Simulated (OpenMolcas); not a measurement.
## Run report: Cr³⁺, multiconfigurational calculation

System: Cr³⁺, among 4 point charges of −2 e at 1.75 Å, square (D4h), whose field is part of the energies.
Method: state-averaged SS-CASPT2, IPEA shift 0.25, imaginary shift 0.1 hartree, closed shells 3s 3p correlated, active space 3 electrons in the shell 3d, basis ANO-RCC-VDZP, DKH2 scalar Hamiltonian, spin-orbit coupling by RASSI with atomic mean-field integrals (OpenMolcas).

**Log (extracts)**
```
--- CASPT2 ---
Orbital specifications:
      -----------------------

      Symmetry species                           1   2
                                                ag  au
      Frozen orbitals                            2   3
      Inactive orbitals                          1   3
      Active orbitals                            5   0
      Secondary orbitals                         7  13
      Deleted orbitals                           0   0
      Number of basis functions                 15  19
Type of calculation                        SS-CASPT2
      Fock operator                              state-specific
      IPEA shift                                 0.25
      Real shift                                 0.00
      Imaginary shift                            0.10
      The input orbitals will be transformed to quasi-canonical
Reference energy:       -1055.0941704892
      E2 (Non-variational):      -0.2724988386
      Shift correction:          -0.0001105554
      E2 (Variational):          -0.2726093940
      Total energy:           -1055.3667798832
      Residual norm:              0.0000005561
      Reference weight:           0.95345
      Contributions to the CASPT2 correlation energy
      Active & Virtual Only:         -0.0231766878
      One Inactive Excited:          -0.1148018569
      Two Inactive Excited:          -0.1345202939
Reference energy:       -1055.0830000816
      E2 (Non-variational):      -0.2648570504
      Shift correction:          -0.0001334340
      E2 (Variational):          -0.2649904844
      Total energy:           -1055.3479905660
      Residual norm:              0.0000007673
      Reference weight:           0.95430
      Contributions to the CASPT2 correlation energy
      Active & Virtual Only:         -0.0202370404
      One Inactive Excited:          -0.1132511346
      Two Inactive Excited:          -0.1313688754
::    CASPT2 Root  1     Total energy:  -1055.36677988
::    CASPT2 Root  2     Total energy:  -1055.34799057
::    CASPT2 Root  3     Total energy:  -1055.34799056
::    CASPT2 Root  4     Total energy:  -1055.32281724
::    CASPT2 Root  5     Total energy:  -1055.30787262
::    CASPT2 Root  6     Total energy:  -1055.30787262
::    CASPT2 Root  7     Total energy:  -1055.28498789
::    CASPT2 Root  8     Total energy:  -1055.23646507
::    CASPT2 Root  9     Total energy:  -1055.18101342
::    CASPT2 Root 10     Total energy:  -1055.18101341
--- CASPT2 ---
Orbital specifications:
      -----------------------

      Symmetry species                           1   2
                                                ag  au
      Frozen orbitals                            2   3
      Inactive orbitals                          1   3
      Active orbitals                            5   0
      Secondary orbitals                         7  13
      Deleted orbitals                           0   0
      Number of basis functions                 15  19
Type of calculation                        SS-CASPT2
      Fock operator                              state-specific
      IPEA shift                                 0.25
      Real shift                                 0.00
      Imaginary shift                            0.10
      The input orbitals will be transformed to quasi-canonical
Reference energy:       -1055.0294795988
      E2 (Non-variational):      -0.2820014644
      Shift correction:          -0.0001846095
      E2 (Variational):          -0.2821860739
      Total energy:           -1055.3116656727
      Residual norm:              0.0000004956
      Reference weight:           0.94767
      Contributions to the CASPT2 correlation energy
      Active & Virtual Only:         -0.0303840514
      One Inactive Excited:          -0.1177030616
      Two Inactive Excited:          -0.1339143513
Reference energy:       -1055.0294795986
      E2 (Non-variational):      -0.2820014860
      Shift correction:          -0.0001846103
      E2 (Variational):          -0.2821860963
      Total energy:           -1055.3116656949
      Residual norm:              0.0000004956
      Reference weight:           0.94767
      Contributions to the CASPT2 correlation energy
      Active & Virtual Only:         -0.0303840738
      One Inactive Excited:          -0.1177030609
      Two Inactive Excited:          -0.1339143514
::    CASPT2 Root  1     Total energy:  -1055.31166567
::    CASPT2 Root  2     Total energy:  -1055.31166569
::    CASPT2 Root  3     Total energy:  -1055.30664740
::    CASPT2 Root  4     Total energy:  -1055.29838609
::    CASPT2 Root  5     Total energy:  -1055.29306448
::    CASPT2 Root  6     Total energy:  -1055.29333030
::    CASPT2 Root  7     Total energy:  -1055.28765897
::    CASPT2 Root  8     Total energy:  -1055.27606100
::    CASPT2 Root  9     Total energy:  -1055.27606100
::    CASPT2 Root 10     Total energy:  -1055.27571522
::    CASPT2 Root 11     Total energy:  -1055.27571522
::    CASPT2 Root 12     Total energy:  -1055.26517580
::    CASPT2 Root 13     Total energy:  -1055.26353040
::    CASPT2 Root 14     Total energy:  -1055.26353039
::    CASPT2 Root 15     Total energy:  -1055.23923841
::    CASPT2 Root 16     Total energy:  -1055.23853504
::    CASPT2 Root 17     Total energy:  -1055.24254139
::    CASPT2 Root 18     Total energy:  -1055.22302249
::    CASPT2 Root 19     Total energy:  -1055.22302250
::    CASPT2 Root 20     Total energy:  -1055.20682448
::    CASPT2 Root 21     Total energy:  -1055.20882972
::    CASPT2 Root 22     Total energy:  -1055.20882971
::    CASPT2 Root 23     Total energy:  -1055.19808983
::    CASPT2 Root 24     Total energy:  -1055.19826507
::    CASPT2 Root 25     Total energy:  -1055.16176674
::    CASPT2 Root 26     Total energy:  -1055.16466031
::    CASPT2 Root 27     Total energy:  -1055.16171390
::    CASPT2 Root 28     Total energy:  -1055.13999896
::    CASPT2 Root 29     Total energy:  -1055.13999896
::    CASPT2 Root 30     Total energy:  -1055.13752098
```

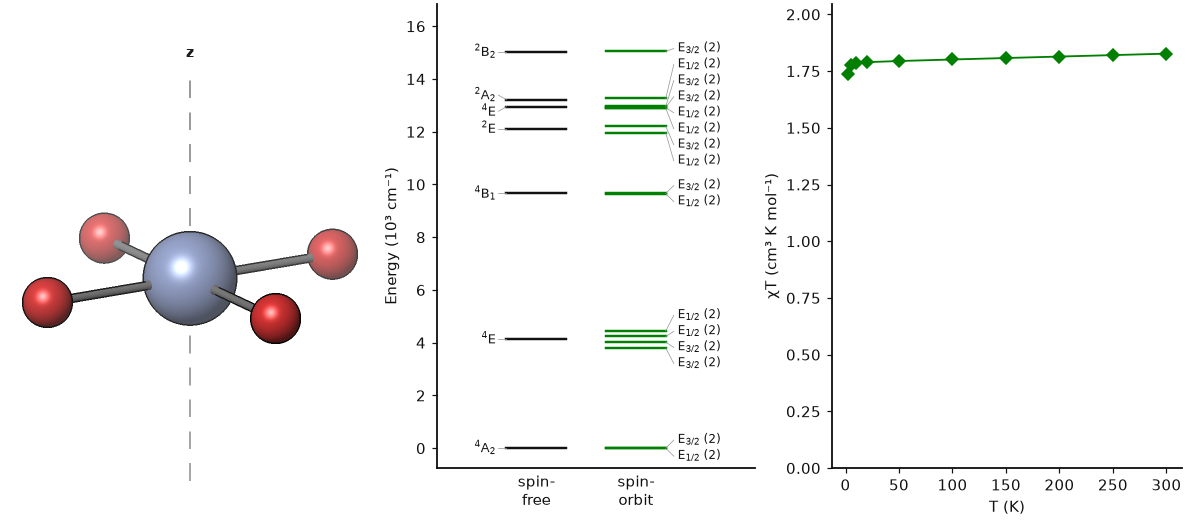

*Cr³⁺ (3d³) among 4 point charges of −2 e at 1.75 Å, arranged as: square (D4h), with its levels and susceptibility. Labels give the representation in O, Td, D4 or D3 as the site allows (double group for half-integer spin) where it could be assigned and, in brackets, the degeneracy; spin-free states, where drawn, share the zero of the spin-orbit levels. Powder susceptibility by Van Vleck's formula.*

The ground level is E₁/₂, a Kramers doublet, 100 % from states of spin multiplicity 4. Its principal g values are 2.00, 3.86 and 3.86, easy-plane. The next level lies at 1.1 cm⁻¹ (E₃/₂). The lowest spin-free state is ⁴A₂; of the same spin there follow at 4,120 cm⁻¹ (⁴E), 9,650 cm⁻¹ (⁴B₁) and 12,900 cm⁻¹ (⁴E) above it. χT is 1.74 cm³ K mol⁻¹ at 2 K and 1.83 at 300 K, an effective moment of 3.82 μB.

**The input**
```
&GATEWAY
Coord
1

Cr 0.0 0.0 0.0
Basis=ANO-RCC-VDZP
Group=XYZ
NoMove
AngMom=0.0 0.0 0.0
AMFI
XField
2 Angstrom 0
1.750000 0.000000 0.000000 -2.000000
0.000000 1.750000 0.000000 -2.000000
&SEWARD
&RASSCF
FileOrb=start.orb
Symmetry=1
Spin=4
nActEl=3 0 0
Inactive=3 6
Ras2=5 0
CIRoot=10 10 1
SDav=10
CIMx=300
Iter=120 100
PrWF=0.3
OrbListing=Nothing
MaxOrb=0
>>> COPY $Project.JobIph JOB001
&RASSCF
FileOrb=start.orb
Symmetry=1
Spin=2
nActEl=3 0 0
Inactive=3 6
Ras2=5 0
CIRoot=40 40 1
SDav=40
CIMx=300
Iter=120 100
PrWF=0.3
OrbListing=Nothing
MaxOrb=0
>>> COPY $Project.JobIph JOB002
&RASSI
NrOfJobIphs=2 10 40
1 2 3 4 5 6 7 8 9 10
1 2 3 4 5 6 7 8 9 10 11 12 13 14 15 16 17 18 19 20 21 22 23 24 25 26 27
28 29 30 31 32 33 34 35 36 37 38 39 40
IphNames
JOB001
JOB002
EJob
SpinOrbit
DIPRint=1.0
SOCoupling=1000.0
Subsets=2
Property=9
'ANGMOM' 1 'ANGMOM' 2 'ANGMOM' 3 'MLTPL  1' 1 'MLTPL  1' 2 'MLTPL  1' 3
'AMFI' 1 'AMFI' 2 'AMFI' 3
SOProperty=3
'ANGMOM' 1 'ANGMOM' 2 'ANGMOM' 3
>>> COPY JOB001 $Project.JobIph
&CASPT2
Multistate=10 1 2 3 4 5 6 7 8 9 10
NoMult
Frozen=2 3
IPEA=0.25
Imaginary=0.1
MaxIter=60
WThr=0.0 0.3 0.05
PrWF=0.5
NoMix
>>> COPY JOB002 $Project.JobIph
&CASPT2
Multistate=40 1 2 3 4 5 6 7 8 9 10 11 12 13 14 15 16 17 18 19 20 21 22
23 24 25 26 27 28 29 30 31 32 33 34 35 36 37 38 39 40
NoMult
Frozen=2 3
IPEA=0.25
Imaginary=0.1
MaxIter=60
WThr=0.0 0.3 0.05
PrWF=0.5
NoMix
```

The file start.orb holds starting orbitals from an earlier step. A driver script formed the levels outside the program, from RASSI's spin-orbit matrix and the CASPT2 energies (for multi-state variants, the effective Hamiltonian), averaged over the components of each term or state. The log and the time are those of the CASPT2 step.

Launched with:
```bash
OMP_NUM_THREADS=1 MOLCAS_MEM=1689 MOLCAS_PROJECT=a pymolcas a.inp > a.log  # once for each step of the input, in one work folder
```

**Results in brief**

- outcome: converged
- energy of the lowest spin-free term: −1055.36678 hartree
- energy of the lowest spin-orbit level: −1055.36687 hartree
- CASPT2 correlation energy: −0.2726 hartree
- largest spread among components of a term: 0.3 cm⁻¹
- lowest reference weight: 0.941
- hardware: 1 thread of Arm Neoverse V1, 112 GiB of memory available, shared host
- wall time: 3.6 s

**Remarks**

To bear in mind: point charges lack covalency, field too small at true ligand charges.
